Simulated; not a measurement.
# Lattice dynamics of LaTaN2O (Fmmm)

Aim: the phonons of LaTaN2O (Fmmm) at a cell relaxed beforehand at this level.

Main program and level: unnamed code; DFT PBEsol, scalar-relativistic, plane waves, PAW; PAW set soft_1.

## (1) The starting structure

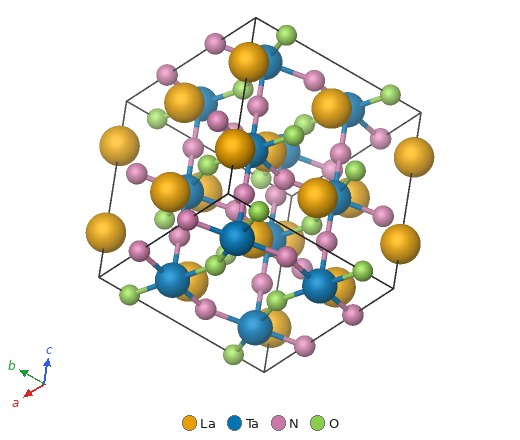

The cell as given, from a free direction (lanthanum orange, tantalum blue, nitrogen pink, oxygen green). This picture shows the conventional cell, with its axes. Some periodic images of atoms are drawn too.

As a file:

```cif
data_structure
_symmetry_space_group_name_H-M 'P 1'
_symmetry_Int_Tables_number 1
_cell_length_a 5.5945
_cell_length_b 5.5945
_cell_length_c 5.6924
_cell_angle_alpha 118.933
_cell_angle_beta 118.933
_cell_angle_gamma 90.887
_cell_volume 129.02
loop_
_atom_site_label
_atom_site_type_symbol
_atom_site_fract_x
_atom_site_fract_y
_atom_site_fract_z
_atom_site_occupancy
La1 La 0.25371 0.25371 0.50742 1
La2 La 0.74629 0.74629 0.49258 1
Ta3 Ta 0.00000 0.50000 0.00000 1
Ta4 Ta 0.50000 0.00000 0.00000 1
N5 N 0.24999 0.75001 0.50000 1
N6 N 0.31346 0.31346 0.00001 1
N7 N 0.75001 0.24999 0.50000 1
N8 N 0.68654 0.68654 0.99999 1
O9 O 0.81417 0.18583 0.00000 1
O10 O 0.18583 0.81417 0.00000 1
```

## (2) Linear response at the zone centre

The cell comes from relaxations at this level that are not shown. The zone centre is the only wavevector solved here; it holds the modes that light can see, as far as symmetry allows. The response to a homogeneous field gives the Born charges and the dielectric tensor, and its change with displacement the Raman tensors.

input.yaml reads:

```yaml
crystal:
  lattice:
    - [3.9251533539, -3.9863805345, -0.0121385102]
    - [3.9251533539, 3.9863805345, -0.0121385102]
    - [-3.9123962196, 0.0, 4.1348569397]
  atoms:
    - { symbol: La, position: [0.253710539, 0.253710539, 0.5074224045] }
    - { symbol: La, position: [0.746289461, 0.746289461, 0.4925775955] }
    - { symbol: Ta, position: [0.0, 0.5, 0.0] }
    - { symbol: Ta, position: [0.5, 0.0, 0.0] }
    - { symbol: "N", position: [0.2499931126, 0.7500068874, 0.5] }
    - { symbol: "N", position: [0.313459316, 0.313459316, 9.7305e-06] }
    - { symbol: "N", position: [0.7500068874, 0.2499931126, 0.5] }
    - { symbol: "N", position: [0.686540684, 0.686540684, 0.9999902695] }
    - { symbol: O, position: [0.8141739051, 0.1858260949, 0.0] }
    - { symbol: O, position: [0.1858260949, 0.8141739051, 0.0] }
kpoints:
  mp_grid: { grid: [12, 12, 12] }
hamiltonian:
  xc: pbesol
  pseudopotentials: { kind: paw, paw: { folder: soft_1 }, xc_functional: pbe }
scf:
  occupations: { method: fixed }
output:
  eigenvalues: true
phonons:
  method: dfpt
  dielectric: true
  rigid_motions: translations
  raman: true
```

The run is started by

```console
$ dft run input.yaml --threads 16 --pin off --max-ram 61440MiB --backend cuda --events-out ev --progress --plain --runs-dir out
```

Numbers of over 12 decimals in the logs are rounded to 6 here.

What it wrote:

```text
Warning: at least one further symmetry operation maps every atom of the structure, as the run holds it, onto an atom to within 2.38e-5 (fractional), and is not used: no operation is sought that the atoms, as the run holds them, miss by more than 2.00e-5, twice crystal.symmetry.tolerance (1.0e-5). The run uses 4 unitary operations. The run imposes no operation that its atoms and lattice do not hold. Figures that only  [...]
Engine: dft, aarch64-unknown-linux-gnu
Pseudopotentials: kind: paw
Pseudopotential: La, paw, valence charge 11, recommended cutoff 420 eV (normal), soft_1/La.paw
Pseudopotential: Ta, paw, valence charge 13, recommended cutoff 420 eV (normal), soft_1/Ta.paw
Pseudopotential: N, paw, valence charge 5, recommended cutoff 420 eV (normal), soft_1/N.paw
Pseudopotential: O, paw, valence charge 6, recommended cutoff 420 eV (normal), soft_1/O.paw
Functional definition: PBEsol
  exchange = pbesol_x
  correlation = pbesol_c
[...]
Crystal: 10 atoms, lattice volume = 129.019 Å³
Basis set: ecut = 420 eV, 2549 PW (Γ), exchange–correlation on 80×80×80 points (8 copies of the dense FFT grid, shifted against one another)
Bands: 50, of which v1, the nominal top of the filled ones, is band 40 counted from 1 (39 counted from 0)
Symmetry: 4 space group operations
k-points: 868 of 1728 (irreducible under 1 space group operation, time reversal used)
Non-local potential: La, projectors of the file, l = 0: 3, l = 1: 2, l = 2: 2, l = 3: 3
Non-local potential: Ta, projectors of the file, l = 0: 3, l = 1: 2, l = 2: 2, l = 3: 1
Non-local potential: N, projectors of the file, l = 0: 2, l = 1: 2, l = 2: 1
Non-local potential: O, projectors of the file, l = 0: 2, l = 1: 2, l = 2: 1
PAW form: soft (Blöchl's): semilocal exchange-correlation on the pseudo side does not see the compensation charge
PAW frozen core: La, regenerated for the run's functional, and the local potential with it (the file was generated under x = pbe(κ = 0.804, μ = 0.219515), c = pbe(β = 0.066725))
PAW frozen core: Ta, regenerated for the run's functional, and the local potential with it (the file was generated under x = pbe(κ = 0.804, μ = 0.219515), c = pbe(β = 0.066725))
PAW frozen core: N, regenerated for the run's functional, and the local potential with it (the file was generated under x = pbe(κ = 0.804, μ = 0.219515), c = pbe(β = 0.066725))
PAW frozen core: O, regenerated for the run's functional, and the local potential with it (the file was generated under x = pbe(κ = 0.804, μ = 0.219515), c = pbe(β = 0.066725))
PAW one-centre angular grid: La, 590 points (default); XC on 64 Gauss nodes
PAW one-centre angular grid: Ta, 590 points (default); XC on 64 Gauss nodes
PAW one-centre angular grid: N, 110 points (default); XC on 64 Gauss nodes
[...]
Initial density: superposition of atomic densities (chi_scale 0.1, normalization cell, long waves kept (reshape's long-wave potential 0.00 eV rms))
Initial wavefunctions: pseudopotential atomic-orbital guess
[...]
Functional: x = pbesol(κ = 0.804, μ = 0.123457), c = pbesol(β = 0.046)
SCF iter   1: F=—  HF=-34593.471974 eV  |F-HF|=—  |Δ(HF+E_count)|=         —  Δρ=1.08e-1  dr2=2.14e1  ethr=3.10e-3  ⟨swp⟩=3.1  Hψ=136691  notcnv=0  defer=3826
preconditioner: auto → Resta (q_TF=auto, 2.519 Å⁻¹)  ε∞=6.9  [insulator: Δε(μ)=1.547 eV  Ē_g=10.399 eV  n_scr=26 (ndim 8)  ℏωp=25.3 eV  f_vac=0.000  ε∞_Penn≈6.9]
SCF iter   2: F=—  HF=-34589.208082 eV  |F-HF|=—  |Δ(HF+E_count)|=    4.26e0  Δρ=4.80e-2  dr2=1.99e0  ethr=3.10e-3  ⟨swp⟩=4.4  Hψ=120679  notcnv=0  defer=5663
[...]
SCF 1 converged in 14 iterations: F = -34588.734327 eV  dr2 = 5.46e-11
[...]
SCF 1 converged in 8 iterations: F = -34588.617416 eV  dr2 = 2.48e-11
[...]
SCF converged after 14 iterations
[...]
453.19      1            43.9352                 0.0000               —
        467.52      1             0.0000               525.7178           0.535
        488.06      1             0.0000                10.8005           0.750
        555.15      1            65.9711                 0.0000               —
        596.91      1            55.8411                 0.0000               —
        602.07      1             0.0000              1132.0597           0.750
        623.90      1             0.0000              1057.0968           0.750
        672.57      1           110.0314                 0.0000               —
        900.48      1             0.0000                 2.3084           0.750
  optical modes at Γ + LO–TO along q̂ = [0.0000, 1.0000, 0.0000]:
      ω (cm⁻¹)  modes    IR ((D/Å)²/amu)  static Raman (Å⁴/amu)  depolarisation
        -79.38      1            87.4592                 0.0000               —
        -55.62      1           171.4076                 0.0000               —
        -42.04      1             0.0000               780.7982           0.750
         88.18      1             0.0000                29.1176           0.750
        125.94      1             0.2269                 0.0000               —
        136.49      1             8.6609                 0.0000               —
        142.16      1             0.0000               453.0208           0.229
        148.51      1             0.0000                61.5768           0.750
        155.68      1             0.0000                29.9676           0.750
        180.45      1            88.0390                 0.0000               —
        221.61      1             0.5870                 0.0000               —
        223.00      1             0.2225                 0.0000               —
        227.04      1             0.0000                 0.0000               —
        267.49      1             1.7497                 0.0000               —
        269.01      1            34.6905                 0.0000               —
        322.40      1             0.0000              1254.1814           0.009
        337.70      1             7.7995                 0.0000               —
        423.73      1            67.1408                 0.0000               —
        430.14      1             0.0000               457.4785           0.750
        467.52      1             0.0000               525.7178           0.535
        488.06      1             0.0000                10.8005           0.750
        572.14      1            25.8822                 0.0000               —
        596.91      1            55.8418                 0.0000               —
        602.07      1             0.0000              1132.0597           0.750
        623.90      1             0.0000              1057.0968           0.750
        712.61      1           276.6415                 0.0000               —
        900.48      1             0.0000                 2.3084           0.750
  optical modes at Γ + LO–TO along q̂ = [0.0000, 0.0000, 1.0000]:
      ω (cm⁻¹)  modes    IR ((D/Å)²/amu)  static Raman (Å⁴/amu)  depolarisation
       -184.09      1           264.8056                 0.0000               —
        -79.38      1            87.4596                 0.0000               —
        -42.04      1             0.0000               780.7982           0.750
         88.18      1             0.0000                29.1176           0.750
        131.00      1             5.2467                 0.0000               —
        136.49      1             8.6584                 0.0000               —
        138.70      1             0.8035                 0.0000               —
        142.16      1             0.0000               453.0208           0.229
        148.51      1             0.0000                61.5768           0.750
        155.68      1             0.0000                29.9676           0.750
        223.00      1             0.2225                 0.0000               —
        225.35      1             3.3184                 0.0000               —
        227.04      1             0.0000                 0.0000               —
        269.01      1            34.6907                 0.0000               —
        275.38      1             7.0040                 0.0000               —
        322.40      1             0.0000              1254.1814           0.009
        330.53      1             1.8259                 0.0000               —
        430.14      1             0.0000               457.4785           0.750
        467.52      1             0.0000               525.7178           0.535
        478.01      1            70.8753                 0.0000               —
        488.06      1             0.0000                10.8005           0.750
        555.15      1            65.9711                 0.0000               —
        572.14      1            25.8822                 0.0000               —
        602.07      1             0.0000              1132.0597           0.750
        623.90      1             0.0000              1057.0968           0.750
        732.47      1           249.5852                 0.0000               —
        900.48      1             0.0000                 2.3084           0.750
```

Wall time 3.5 min (1 × NVIDIA GB200 with 16 threads of Arm Neoverse V2, shared host); peak memory 22 GiB; 33 min of CPU time.

Numbers from this step:

| Item | Value |
| --- | --- |
| gap on the k-mesh | 0.6204 eV |
| volume per atom | 12.90 Å³ |
| sum-rule residual before enforcement | 1.84e-4 eV/Å² |
| miss of the charge sum rule | 0.02548 e |
| estimated error of the dielectric tensor | 0.08493 |
| estimated error of the Born charges | 0.1038 e |
| point group | 2/m |
| highest optical mode at the zone centre (no LO-TO term) | 900.5 cm⁻¹ |
| lowest optical zone-centre mode | -184.1 cm⁻¹ |
| mean high-frequency dielectric constant | 12.03 |
| largest Born charge (third of the trace) | 9.544 e |
| top of the zone-centre spectrum with the field | 900.5 cm⁻¹ |

Without the LO-TO term. Patterns of degenerate modes are one choice out of their space. The modes at Γ (shares of kinetic energy by element, %) (negative means imaginary):

```
mode  frequency (cm⁻¹)  symmetry  La %  Ta %  N %  O %
   1            -184.1        Au     0    21   70    9
   2             -79.4        Bu    21     3   65   10
   3             -55.6        Bu    12    41   33   15
   4             -42.0        Bg    22     0   45   33
   5               0.0  acoustic    38    50    8    4
   6               0.0  acoustic    38    50    8    4
   7               0.0  acoustic    38    50    8    4
   8              88.2        Ag    55     0   45    0
   9             131.0        Au    61    32    6    1
  10             136.5        Bu    35    59    6    0
  11             142.2        Ag   100     0    0    0
  12             148.5        Bg    77     0    9   13
  13             155.7        Ag    44     0   56    0
  14             180.4        Bu    50     9   21   20
  15             223.0        Bu     6    63   32    0
  16             225.3        Au     1    86    8    6
  17             227.0        Au     0   100    0    0
  18             269.0        Bu     0    25   70    5
  19             275.4        Au     0    12   19   69
  20             322.4        Ag     0     0   23   77
  21             337.7        Bu     0     0   47   52
  22             430.1        Bg     1     0   46   54
  23             467.5        Ag     0     0   77   23
  24             488.1        Ag     0     0  100    0
  25             555.1        Au     0     0   89   11
  26             572.1        Bu     0     1   20   80
  27             596.9        Bu     0     0   92    8
  28             602.1        Bg     0     0   85   15
  29             623.9        Bg     0     0   32   68
  30             900.5        Bg     0     0   83   17
```

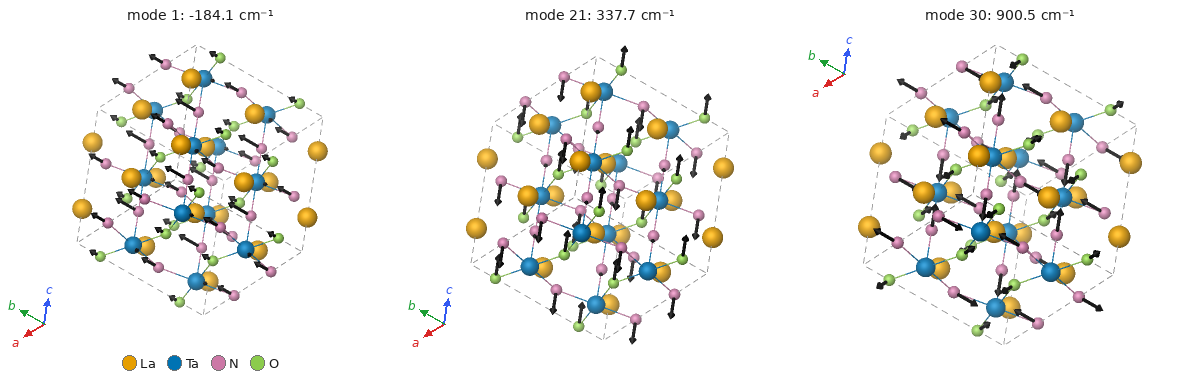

Displacement patterns of modes 1, 21 and 30 at Γ; arrows are exaggerated. Some periodic images of atoms are drawn too.

Optical modes at the zone centre, without and with the macroscopic field of the longitudinal modes; each column is sorted by frequency, so a row need not hold one and the same mode. Modes with and without the field, by row:

```
rank among optical modes  no field (cm⁻¹)  q along (1, 0, 0) (cm⁻¹)  q along (0, 1, 0) (cm⁻¹)  q along (0, 0, 1) (cm⁻¹)
                       1           -184.1                    -184.1                     -79.4                    -184.1
                       2            -79.4                     -55.6                     -55.6                     -79.4
                       3            -55.6                       -42                       -42                       -42
                       4              -42                      88.2                      88.2                      88.2
                       5             88.2                     124.6                     125.9                       131
                       6              131                       131                     136.5                     136.5
                       7            136.5                     142.2                     142.2                     138.7
                       8            142.2                     148.5                     148.5                     142.2
                       9            148.5                     155.7                     155.7                     148.5
                      10            155.7                     180.4                     180.4                     155.7
                      11            180.4                     214.7                     221.6                       223
                      12              223                     224.4                       223                     225.3
                      13            225.3                     225.3                       227                       227
                      14              227                       227                     267.5                       269
                      15              269                     275.4                       269                     275.4
                      16            275.4                     322.4                     322.4                     322.4
                      17            322.4                     337.7                     337.7                     330.5
                      18            337.7                     430.1                     423.7                     430.1
                      19            430.1                     453.2                     430.1                     467.5
                      20            467.5                     467.5                     467.5                       478
                      21            488.1                     488.1                     488.1                     488.1
                      22            555.1                     555.1                     572.1                     555.1
                      23            572.1                     596.9                     596.9                     572.1
                      24            596.9                     602.1                     602.1                     602.1
                      25            602.1                     623.9                     623.9                     623.9
                      26            623.9                     672.6                     712.6                     732.5
                      27            900.5                     900.5                     900.5                     900.5
```

Born charge (rows field, columns displacement) (e), principal values of the symmetric part by kind of site:

```csv
atom,atoms with these values,low,middle,high,mean
La1,2,3.76,4.37,4.56,4.23
Ta3,2,6.54,10.71,11.38,9.54
N5,2,-7.85,-4.16,-3.00,-5.00
N6,2,-8.43,-4.19,-2.85,-5.16
O9,2,-5.34,-3.04,-2.47,-3.62
```

In full for N6:

```
-2.85  0.00 -0.01
 0.00 -8.43  0.00
 0.00  0.00 -4.19
```

High-frequency dielectric tensor:

```
 8.42  0.00  0.02
 0.00 14.11  0.00
 0.02  0.00 13.57
```

[end of part 1 of 2]

[Logs are printed without paths, hosts, clocks, repeated set-up lines and the standing remarks that a program may print on its own settings, such as how far it seeks lower states.]

[Hosts, paths, dates, database ids (printed as entryN), source tags and the programs' standing remarks are cut or masked in the printed files.]
